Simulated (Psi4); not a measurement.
# CH6Ge (methyl germane): revPBE/def2-SVPD

Aim: the vertical singlet–triplet gap of CH6Ge (methyl germane) at revPBE/def2-SVPD, from 2 runs. 

The results are computed with Psi4 1.11.

5 further runs of the same task are left out: 2 that didn't finish, 3 set aside as unsound or not needed.

**Measured values to compare with.**

NIST CCCBDB quotes, for the gas: dipole moment 0.64 D.

The results are compared with them further down.

## 1. Starting point

CH6Ge: 8 atoms, total charge 0, spin state singlet. SMILES: `[CH3][GeH3]`. The coordinates come from a PBE0-D4/def2-TZVP relaxation.

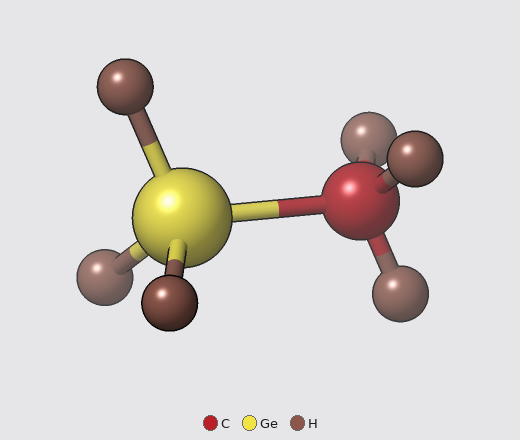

The structure, seen from a chosen angle (carbon red, germanium yellow, hydrogen brown).

## 2. A single-point energy at revPBE/def2-SVPD

ch6ge.inp

```
memory 1600 mb

molecule {
  0 1
  C     -0.310900     0.190300    -0.971400
  Ge     0.296900    -0.181900     0.846700
  H     -1.380100     0.404200    -0.976500
  H      0.218800     1.052200    -1.378400
  H     -0.124600    -0.669400    -1.616000
  H      0.030700     1.028200     1.760100
  H      1.807100    -0.479600     0.857700
  H     -0.445700    -1.401200     1.422100
  symmetry c1
  no_reorient
  no_com
}

set basis def2-SVPD
set puream true
set e_convergence 1e-09
set d_convergence 1e-08
set scf_type pk
set dft_radial_points 99
set dft_spherical_points 590

energy('revpbe')
print_variables()
```

The run is started by

```sh
$ psi4 ch6ge.inp ch6ge.out -n 1
```

ch6ge.out:

```text
[...]
  Running in c1 symmetry.
[...]
  Nuclear repulsion =  119.994906959666309
[...]
  Multiplicity = 1
[...]
  Nalpha       = 22
  Nbeta        = 22
[...]
    Number of basis functions: 106
[...]
   @RKS iter   1: -2116.53098036135862   -1.54375e+00   2.45163e-02 ADIIS/DIIS
[...]
   @RKS iter  12: -2118.24583485567518    4.09273e-12   3.33378e-09 DIIS
[...]
    Orbital Energies [Eh]
    ---------------------
    Doubly Occupied:
       1A   -397.032345     2A    -49.141060     3A    -43.759818
       4A    -43.759818     5A    -43.759627     6A     -9.905557
       7A     -5.961578     8A     -4.176639     9A     -4.176638
      10A     -4.176188    11A     -1.080731    12A     -1.080731
      13A     -1.080389    14A     -1.078266    15A     -1.078266
      16A     -0.629975    17A     -0.480958    18A     -0.366446
      19A     -0.366424    20A     -0.289245    21A     -0.289236
      22A     -0.281628
[...]
  @RKS Final Energy: -2118.24583485567518
   => Energetics <=
    Nuclear Repulsion Energy =            119.9949069596663094
    One-Electron Energy =               -3187.7758256744418759
    Two-Electron Energy =                1036.0170404097339087
    DFT Exchange-Correlation Energy =     -86.4819565506335124
    Empirical Dispersion Energy =           0.0000000000000000
    VV10 Nonlocal Energy =                  0.0000000000000000
    Total Energy =                      -2118.2458348556751844
[...]
 Multipole Moments:
 ------------------------------------------------------------------------------------
     Multipole            Electronic (a.u.)      Nuclear  (a.u.)        Total (a.u.)
 ------------------------------------------------------------------------------------
 L = 1.  Multiply by 2.5417464519 to convert [e a0] to [Debye]
 Dipole X            :        -14.7190868           14.6295038           -0.0895831
 Dipole Y            :          9.0207562           -8.9659946            0.0547617
 Dipole Z            :        -40.5851850           40.3173069           -0.2678781
 Magnitude           :                                                    0.2877197
[...]
```

Run time: 24 s. Hardware: 1 thread of Intel Xeon Platinum 8488C (Sapphire Rapids), shared host; peak memory 0.68 GiB.

## 3. The triplet: energy and forces at U-revPBE/def2-SVPD

calc.dat

```
memory 1600 MB

molecule geom {
  0 3
  C
  Ge 1 R2
  H 1 R3 2 A3
  H 1 R4 3 A4 2 D4
  H 1 R5 3 A5 4 D5
  H 2 R6 1 A6 3 D6
  H 2 R7 6 A7 1 D7
  H 2 R8 7 A8 6 D8

  R2 = 1.952803
  R3 = 1.090398
  A3 = 110.30012
  R4 = 1.09046
  A4 = 108.63383
  D4 = -121.00575
  R5 = 1.090551
  A5 = 108.62587
  D5 = -117.99856
  R6 = 1.539319
  A6 = 110.41329
  D6 = -59.81003
  R7 = 1.539302
  A7 = 108.5094
  D7 = 121.14125
  R8 = 1.539231
  A8 = 108.50909
  D8 = -117.71891
  symmetry c1
}

set globals {
  basis def2-SVPD
  reference uks
  puream true
  e_convergence 1e-09
  d_convergence 1e-08
  scf_type pk
  dft_radial_points 99
  dft_spherical_points 590
  maxiter 200
}

e, wfn = gradient('revpbe', return_wfn=True)
oeprop(wfn, 'WIBERG_LOWDIN_INDICES', 'DIPOLE', 'LOWDIN_CHARGES')
```

The run is started by

```sh
$ psi4 calc.dat calc.out -n 1
```

calc.out, cut to the lines that bear on the results:

```text
[...]
  Running in c1 symmetry.
[...]
  Nuclear repulsion =  119.994923562683525
[...]
  Multiplicity = 3
[...]
  Nalpha       = 23
  Nbeta        = 21
[...]
    Number of basis functions: 106
[...]
   @UKS iter   1: -2116.06996302772495   -1.08273e+00   2.48799e-02 DIIS/ADIIS
[...]
   @UKS iter  34: -2117.96924135300833   -4.09273e-12   7.65942e-09 DIIS
[...]
   @S^2 Observed:                2.003532793E+00
[...]
  @UKS Final Energy: -2117.96924135300833
   => Energetics <=
    Nuclear Repulsion Energy =            119.9949235626835247
    One-Electron Energy =               -3184.9138267629878101
    Two-Electron Energy =                1033.2958259284648648
    DFT Exchange-Correlation Energy =     -86.3461640811689222
    Empirical Dispersion Energy =           0.0000000000000000
    VV10 Nonlocal Energy =                  0.0000000000000000
    Total Energy =                      -2117.9692413530083286
[...]
  -Total Gradient:
     Atom            X                  Y                   Z
    ------   -----------------  -----------------  -----------------
       1        0.000146566279    -0.022940581084     0.022073243481
       2        0.000079524420     0.012308290314    -0.022904437688
       3       -0.000007677010    -0.012448711420     0.007756412752
       4       -0.021349527223     0.006750667287    -0.008461238808
       5        0.021248785977     0.006704257559    -0.008457900677
       6       -0.035739125046    -0.005959296616     0.010507779121
       7       -0.000072220486     0.021264285887    -0.011012856130
       8        0.035693549747    -0.005679072725     0.010498803822
[...]
 Multipole Moments:
 ------------------------------------------------------------------------------------
     Multipole            Electronic (a.u.)      Nuclear  (a.u.)        Total (a.u.)
 ------------------------------------------------------------------------------------
 L = 1.  Multiply by 2.5417464519 to convert [e a0] to [Debye]
 Dipole X            :          0.0005918           -0.0000717            0.0005201
 Dipole Y            :          0.0166312           -0.0000759            0.0165554
 Dipole Z            :          6.1061342           -6.2223594           -0.1162252
 Magnitude           :                                                    0.1173995
[...]
```

It took 92 s on 1 thread of Intel Xeon Platinum 8488C (Sapphire Rapids), shared host; peak memory 0.67 GiB.

## 4. What came out

Level: revPBE/def2-SVPD.

| quantity | value |
| --- | --- |
| singlet: total energy | -2118.24583 Eh |
| singlet: dipole moment | 0.73 D |
| singlet: HOMO energy | -7.66 eV |
| singlet: LUMO energy | -0.25 eV |
| singlet: HOMO–LUMO gap | 7.41 eV |
| triplet: total energy | -2117.96924 Eh |
| triplet: dipole moment | 0.30 D |
| triplet: HOMO energy (highest over α and β) | -1.43 eV |
| triplet: ⟨S²⟩ | 2.004 |
| triplet: largest force on an atom | 1.940 eV/Å |
| vertical energy of the triplet above the singlet | 7.526 eV |

In words: At this shape the triplet lies 7.53 eV (174 kcal/mol) above the singlet. At revPBE/def2-SVPD: The measured dipole moment is 0.64 D (NIST CCCBDB); the computed value is 0.09 D (14 %) too high.
